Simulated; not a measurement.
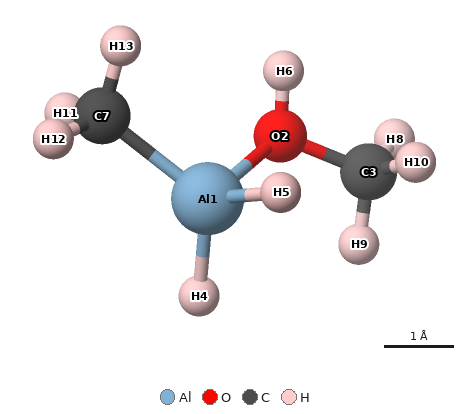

Fig. 1: The input geometry (ball-and-stick view, seen at a tilt; atoms are numbered from 1 in the order of the input). Sticks mark near contacts.

# Single-point calculation, with input and output: C2H9AlO

The run: single-point calculation of C2H9AlO. Method and program: RKS PBE0-D4/def2-TZVPP.

The geometry is the product side of a reaction. The reaction was set up to form Al1–C7 and O2–H6 and to break Al1–O2 and H6–C7 (atoms counted from 1 in the order of the input); sticks are drawn by distance alone. The geometry comes from this level: PBE0-D4/def2-TZVP.

Input
```yaml
crystal:
  periodic: [false, false, false]
  atoms:
    - {symbol: Al, position_ang: [-0.852417, -0.473987, 0.405592]}
    - {symbol: O, position_ang: [0.685544, 0.668027, -0.165123]}
    - {symbol: C, position_ang: [0.512246, 2.091645, -0.149065]}
    - {symbol: H, position_ang: [-0.978232, 0.069166, 1.907540]}
    - {symbol: H, position_ang: [-1.952967, 0.074436, -0.632324]}
    - {symbol: H, position_ang: [1.062527, 0.382963, -1.003749]}
    - {symbol: C, position_ang: [-0.077184, -2.249122, 0.054088]}
    - {symbol: H, position_ang: [1.475214, 2.579240, -0.302395]}
    - {symbol: H, position_ang: [0.127383, 2.336690, 0.838641]}
    - {symbol: H, position_ang: [-0.207804, 2.399450, -0.909045]}
    - {symbol: H, position_ang: [0.814680, -2.444671, 0.657743]}
    - {symbol: H, position_ang: [-0.800270, -3.035751, 0.296117]}
    - {symbol: H, position_ang: [0.191278, -2.398186, -0.998023]}
basis:
  gaussian: {orbitals: def2-TZVPP}
hamiltonian: {xc: pbe0, dispersion: d4}
output: {orbitals: {seedname: orbitals}}
```

Launch command:
```bash
dft run in.yaml --threads 4 --pin off --events-out ev --progress --plain --max-ram 9574MiB
```

What the program printed
```
Functional definition: PBE0
  name "PBE0"
  cite "Adamo & Barone, J. Chem. Phys. 110, 6158 (1999) doi:10.1063/1.478522"
  cite "Perdew, Burke & Ernzerhof, Phys. Rev. Lett. 77, 3865 (1996) doi:10.1103/PhysRevLett.77.3865"
  parent pbe
  parameter a = 0.25
  parameter kappa = 0.804
  parameter beta = 0.06672455060314922
  exchange = (1 - a)*pbe_x(kappa = kappa, mu = beta*pi^2/3) + a*exact_x
  correlation = pbe_c(beta = beta)
1342 factors; their error is unknown
mean field evaluation 1: about -10849.5907 eV, gradient 6.6e1 eV
mean field evaluation 2: about -10845.7165 eV, gradient 7.4e1 eV
mean field evaluation 4: about -10858.6571 eV, gradient 4.4e0 eV
mean field evaluation 8: about -10858.6920 eV, gradient 3.8e-2 eV
mean field evaluation 16: about -10858.6963 eV, gradient 4.5e-5 eV
mean field -10858.69629456 eV, -399.0497285365 hartree, gradient 4.5e-5 eV, S^2 0.000000; 0 other end points of the search recorded, 0 dependent functions left out
reference -10858.69633250 eV, -399.0497299306 hartree; 21, 21 occupied and 240, 240 virtual orbitals, 1342 factors
Total energy: -10858.86942699 eV, -399.0560910358 hartree
```

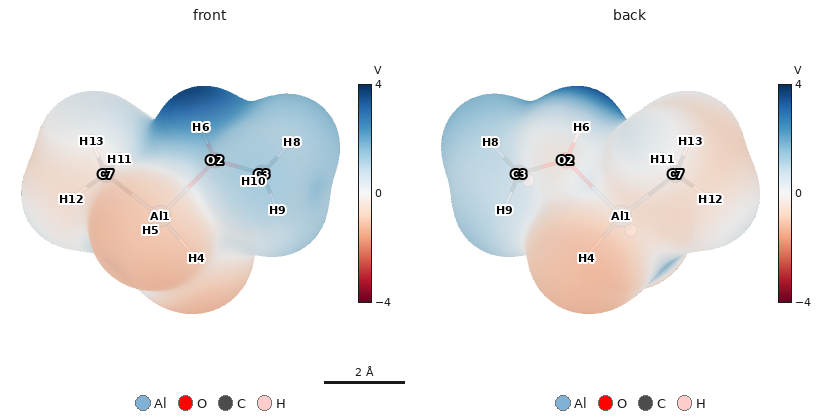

Fig. 2: The electrostatic potential painted on the density surface at 0.002 e/bohr³, seen at a tilt and from behind; red is negative and blue positive. A positive charge is drawn to the negative regions and a negative charge to the positive ones.

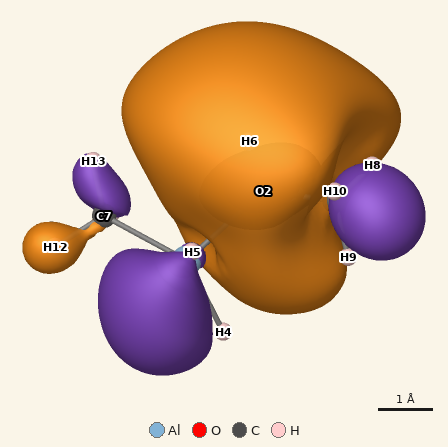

Fig. 3: One frontier orbital at ±0.06 Å⁻³ᐟ² (orange and purple are the two phases), seen at a tilt. The LUMO, at −0.16 eV. Its weight (Hirshfeld) is mainly on H6 (35 %), Al1 (20 %), O2 (15 %) and C3 (10 %).

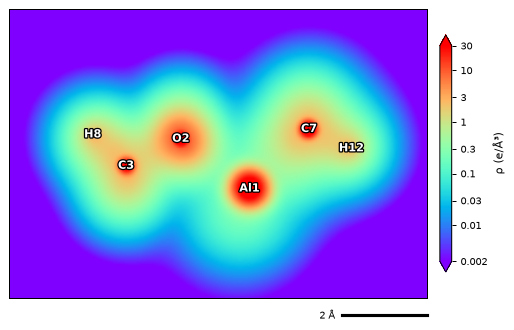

Fig. 4: Total electron density on the plane of atoms Al1, C7 and H12. The section cuts through Al, O, C and H sites. C–O (1.43 Å): ρ is about 1.9 e/Å³ halfway, with its minimum of 1.6 e/Å³ about 0.5 Å from C. C–Al (1.97 Å): ρ at the midpoint is about 0.7 e/Å³. Al–O (2.00 Å): ρ at the midpoint is about 0.44 e/Å³.

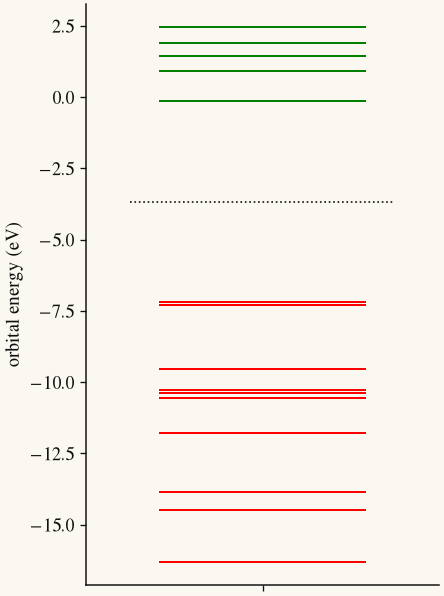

Fig. 5: Orbital energies near the frontier; the dotted line parts filled from empty levels, and levels within 0.02 eV of each other stand side by side. Highest filled −7.20 eV, lowest empty −0.16 eV, 7.04 eV apart.

Results in brief

| quantity | value |
| --- | --- |
| outcome | converged |
| total energy | −10858.8694 eV |
| mean-field energy | −10858.6963 eV |
| dispersion energy | −0.1731 eV |
| SCF solution under orbital rotations | stable |
| HOMO | −7.20 eV |
| LUMO | −0.16 eV |
| hardware | 4 threads of Arm Neoverse N1, 23 GiB of memory available, shared host |
| wall time | 4.3 s (CPU time 16 s) |
| peak memory | 0.6 GiB |
